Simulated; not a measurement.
**SiAu3 (Fm-3m): test of the smearing width from a Python script**

The task is a test of the smearing width, for SiAu3 (Fm-3m).

All numbers are computed with an electronic-structure code through its Python package. Level of theory: DFT PBE, plane waves, PAW.

## 1. Starting point

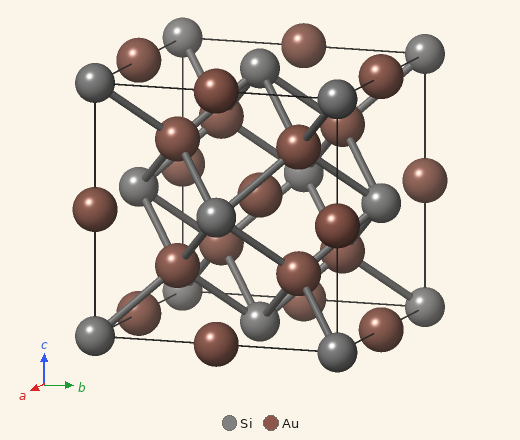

The structure that the script starts from, seen slightly off an axis (silicon grey, gold brown). The cell is the conventional one. Atoms on cell faces are repeated.

No structure file is read: the coordinates are typed or built in the script.

## 2. The script

File siau3_smear.py:

```python
"""How the energy of SiAu3 depends on the smearing."""

import warnings

import dft as az
import pandas as pd

warnings.simplefilter("ignore", az.DeckWarning)

structure = (
    az.Lattice.fcc(6.571468)
    .space_group(225)
    .atom("Si", (0.0, 0.0, 0.0))
    .atom("Au", (0.25, 0.75, 0.75))
    .atom("Au", (0.5, 0.0, 0.0))
    .primitive()
)

job = (
    structure.calculation()
    .kpoints(7, 7, 7)
    .basis(550)
    .functional(az.Functional.PBE)
)

rows = []
for value in [0.3, 0.2, 0.1, 0.05]:
    report = job.occupations("gaussian", width=value).run(threads=1).report
    rows.append((value, report["free_energy_ev"] / len(report["lattice"]["sites"]), report["n_iterations"], report["n_kpoints"]))

table = pd.DataFrame(rows, columns=["width (eV)", "F/atom (eV)", "iterations", "k-points"])
print(table.round(5).to_string(index=False))

# differences from the last row
for row in rows[:-1]:
    shift = 1000 * (row[1] - rows[-1][1])
    print(f"{row[0]}: {shift:+.2f} meV/atom" + ("  (within 2 meV)" if abs(shift) < 2 else ""))
```

## 3. The calls as engine input

The package turns the script's settings into the engine's input (first run):

```yaml
crystal:
  lattice:
    bravais: fcc
    a: 6.571468
  space_group: 225
  atoms:
    - { symbol: Si, position: [0.0, 0.0, 0.0] }
    - { symbol: Au, position: [0.25, 0.75, 0.75] }
    - { symbol: Au, position: [0.5, 0.0, 0.0] }
  reduce_to_primitive: true
basis:
  ecutwfc: 550.0
kpoints:
  mp_grid:
    grid: [7, 7, 7]
hamiltonian:
  xc: pbe
scf:
  occupations:
    method: gaussian
    width: 0.3
```

## 4. Launch

Command:

```sh
> python siau3_smear.py
```

Output:

```text
 width (eV)  F/atom (eV)  iterations  k-points
       0.30 -10020.80074           6        20
       0.20 -10020.79937           6        20
       0.10 -10020.79865           6        20
       0.05 -10020.79840           6        20
0.3: -2.35 meV/atom
0.2: -0.97 meV/atom  (within 2 meV)
0.1: -0.25 meV/atom  (within 2 meV)
```

Run time: 9.6 s. Hardware: 1 thread of Arm Neoverse V2, shared host; peak memory 0.46 GiB.

## 5. What changed from run to run

The engine's inputs for the other runs:

Run 2, against run 1:

```diff
@@ -21 +21 @@
-    width: 0.3
+    width: 0.2
```

Run 3, against run 1:

```diff
@@ -21 +21 @@
-    width: 0.3
+    width: 0.1
```

Run 4, against run 1:

```diff
@@ -21 +21 @@
-    width: 0.3
+    width: 0.05
```

## 6. The engine's runs

From the records of these 4 runs:

| run | width (eV) | energy from run 4 (meV/atom) | the same at zero width (meV/atom) | SCF cycles | CPU time (s) |
| --- | --- | --- | --- | --- | --- |
| 1 | 0.3 | -2.35 | 0.23 | 6 | 2.2 |
| 2 | 0.2 | -0.97 | -0.09 | 6 | 2.1 |
| 3 | 0.1 | -0.25 | -0.11 | 6 | 2.2 |
| 4 | 0.05 | 0.00 | 0.00 | 6 | 2.2 |

Energies are free energies F = E - TS of the smeared occupations. 

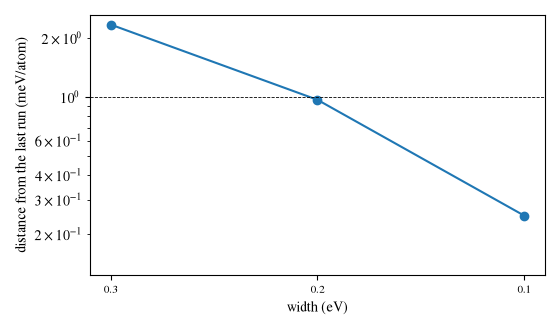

How far each run lies from the last one; the dashed line marks 1 meV/atom.

## 7. Results

| quantity | value |
| --- | --- |
| runs compared | 4 |
| last run but one, from the last | -0.25 meV/atom |
| within 5 meV/atom of the last run from | 0.3 |

Going from 0.05 to 0.3 eV changes F by -2.3 meV an atom. With this scheme F falls roughly as the square of the width; the report's estimate for zero width (energy_sigma0_ev) moves by only +0.2 meV. Reading the output:
- For a metal this k-point mesh is coarse: on a finer one energies can move by several to tens of meV an atom and pressures by half a GPa or more, differences at one mesh by less.
- The narrowest width needs the finest mesh, so the last row is no converged reference.
- Spin-orbit coupling, which matters for elements this heavy, is left out.
- This cell is a computed structure, which may not be the phase found in nature.
